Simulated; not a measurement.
# FeC₂N₂S₂: density of states by spin

FeC₂N₂S₂, monoclinic, space group C2/m (No. 12), with a = 10.630 Å, b = 3.742 Å, c = 6.168 Å and β = 105.0°. Computed with LDA (a plane-wave cutoff of 420 eV and 8 × 8 × 4 k-points); the density of states was taken on 12 × 12 × 8 k-points. Moments: Fe 3.2 μB, on a single atom of the cell; whether another order lies lower isn't shown here.

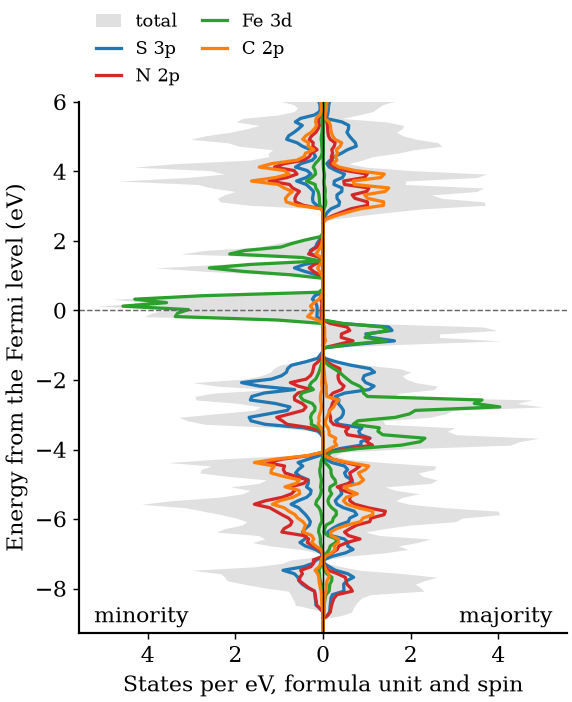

The net spin moment, the surplus of filled majority states, is 4.00 μB per formula unit. Only minority states cross the Fermi level; the other spin has a gap of about 3.0 eV there, so the calculation gives a half-metal. Averaged over filled and empty states, the Fe 3d states of the two spins are centred at −3.0 and 0.2 eV, an exchange splitting of 3.2 eV. Another magnetic order would change the states at the Fermi level.

Run time: 91 s on 2 threads of Arm Neoverse V2, shared host (SCF, bands and DOS, LDA, spin-polarised, FeC2S2N2, 7 atoms, k-mesh 8×8×4, cutoff 420 eV, dense mesh 12×12×8).
